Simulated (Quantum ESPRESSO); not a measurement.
# Zone-centre vibrations of GaSb

GaSb, cubic, space group F4̄3m (No. 216); a = 6.047 Å. Zone-centre modes computed with LDA in Quantum ESPRESSO (a plane-wave cutoff of 680 eV and 8 × 8 × 8 k-points), at the computed lattice constants. Each line is drawn with a width of 12 cm⁻¹, chosen for the plot; the lines are those of transverse modes, and the longitudinal ones of polar modes lie higher.

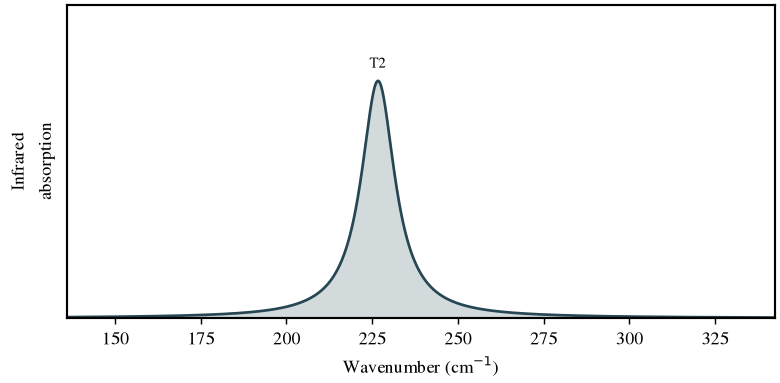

With two atoms in the primitive cell there are 3 optical modes. The two transverse ones lie at 226.7 cm⁻¹; the longitudinal one is lifted by its electric field.

Measured cost of this study's runs, whether or not they are used above (LDA, GaSb, 2 atoms, k-mesh 8×8×8, cutoff 50 Ry), on shared hosts:

| program | run | hardware | wall time |
| --- | --- | --- | --- |
| Quantum ESPRESSO's pw.x | SCF | 4 MPI ranks of Arm Neoverse V2 | 24 s |
| Quantum ESPRESSO's ph.x | phonons by linear response | 4 MPI ranks of Arm Neoverse V2 | 8.4 min |
| Quantum ESPRESSO's dynmat.x | zone-centre modes, IR and Raman | 1 thread of Arm Neoverse V2 | 0.47 s |

Each time is that of one step. Some steps read the files of earlier runs, which need not all be listed here.

[This study's Quantum ESPRESSO runs used version 7.5.]
